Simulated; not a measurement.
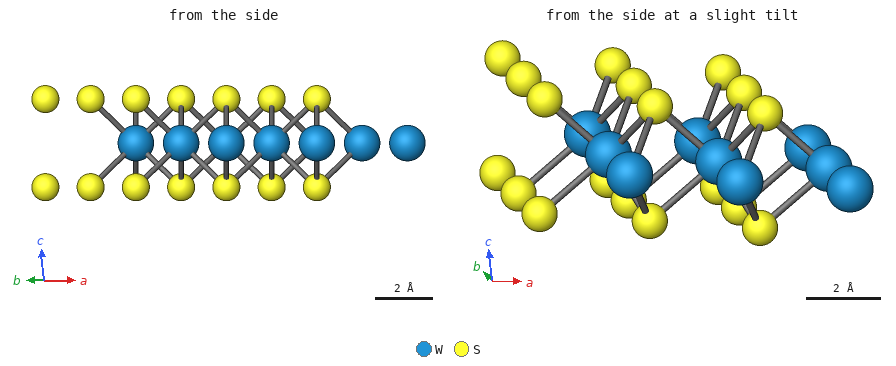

A ball-and-stick picture of a periodic sheet, seen from the side and from the side at a slight tilt. The surface normal points up in side views; the vacuum is left out. 3×3 cells are drawn in the plane, with atoms at the edges repeated.

The cell holds 1 W, 2 S.

**Which elements lie outermost on each side?**

The top face ends in S, the bottom face in S. The two faces are alike.

**What is the thickness of the slab?**

About 3.1 Å from the lowest to the highest atom.

**How are the atomic planes stacked?**

Three planes: S / W / S.

**What is bonded to what?**

Each W atom is coordinated by six S in a distorted trigonal prismatic arrangement at about 2.3 to 2.6 Å. S is linked to three W in a trigonal pyramidal arrangement at about 2.3 to 2.6 Å. Not all metal-metal contacts are counted. The bonds build WS2 layers parallel to the surface.

Source of the structure: a structure listed in the Materials Project. The cell was then strained or its atoms displaced on purpose. A calculation with the program used it as input.

At this level of theory the run's own cell isn't at rest (forces up to 2.5 eV/Å), so its distances can differ from those at equilibrium, the more so the softer the solid.

Time and hardware: the PBEsol single point behind this (3 atoms in its input) took 49 s of wall time on one thread of Intel Xeon at 2.5 GHz (Skylake/Cascade Lake), with a peak memory of 0.5 GiB. The command was `dft run input.yaml --threads 1 --pin off --max-ram 2560MiB --backend cpu --events-out ev --progress --plain --runs-dir out`. The host was shared, so the time is rough. The program was a development build.
